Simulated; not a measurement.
# Ba₂CdS₃: crystal structure

Ba₂CdS₃ in the orthorhombic space group Pnma; a = 9.019 Å, b = 4.376 Å and c = 17.426 Å. Cell and atoms were relaxed with PBE.

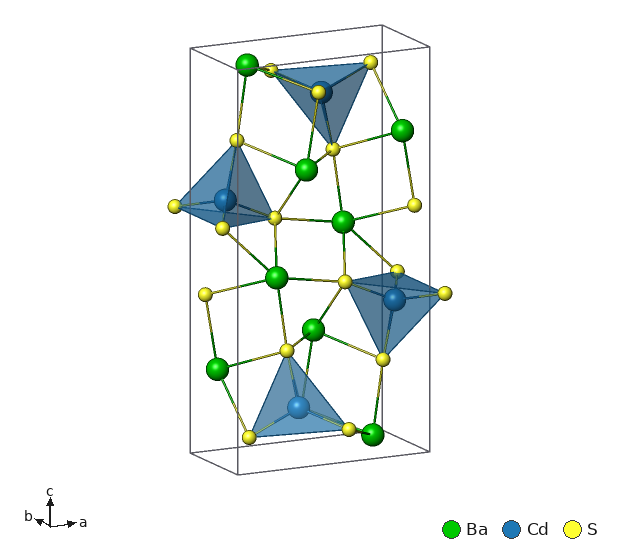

The Cd atoms sit inside the shaded polyhedra. Thin lines mark the conventional cell. Atoms beyond the cell are drawn where they complete the neighbours of those inside.

Each Ba has seven S neighbours, 3.13–3.50 Å away. Each Cd has four S neighbours, 2.54–2.59 Å away, at the corners of a tetrahedron. The CdS₄ tetrahedra share corners with one another. Taken together, the bonds run through the whole crystal in three dimensions.

The conventional cell holds 4 formula units in 687.8 Å³, which makes a density of 4.67 g/cm³. Whether Ba₂CdS₃ takes this structure at room conditions isn't tested here.

Run time: 93 s on 4 threads of Arm Neoverse V2, shared host (cell relaxation, PBE, Ba2CdS3, 24 atoms, k-mesh 3×6×2, cutoff 420 eV).
